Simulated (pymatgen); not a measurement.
# X-ray and neutron powder patterns of MnAu

MnAu in the tetragonal space group P4/mmm, with a = 3.189 Å and c = 3.310 Å (computed by DFT). Both patterns were computed from this one structure by kinematic theory, for Cu Kα radiation (1.5418 Å) and neutrons of 2.41 Å (nuclear scattering alone). The axis Q = 4π sin θ/λ doesn’t depend on the wavelength, so lines of the same planes stand at the same place.

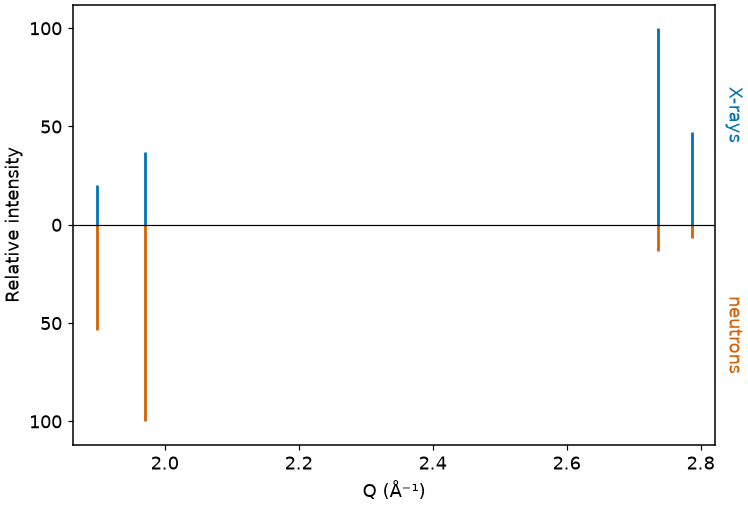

In the range that both cover, (101) (d = 2.296 Å) is the strongest line with X-rays and (100) (d = 3.189 Å) with neutrons. (100) goes from 37 % with X-rays to 100 % with neutrons. (101) goes from 100 % with X-rays to 13 % with neutrons. X-rays scatter from electrons, so Au with 79 of them outweighs Mn with 25, and the atoms' scattering falls off towards high Q. Neutrons scatter from nuclei, without such a fall-off, and with scattering lengths that have nothing to do with the number of electrons: 7.6 fm for Au and −3.7 fm for Mn. The negative sign of Mn means a phase opposite to that of the other nuclei. The X-ray pattern was computed with the atoms at rest, the neutron pattern with B factors of 0.4 to 0.8 Å². Both patterns are scaled to their strongest line in the range shown; lines under about 0.5 % are missing. Whether MnAu takes this structure at room conditions isn't tested here.

Measured cost of the runs behind these results (pymatgen, MnAu), all on 1 thread of Arm Neoverse N1, shared host:

| run | wall time |
| --- | --- |
| X-ray powder pattern | 2.1 s |
| neutron powder pattern | 2.2 s |
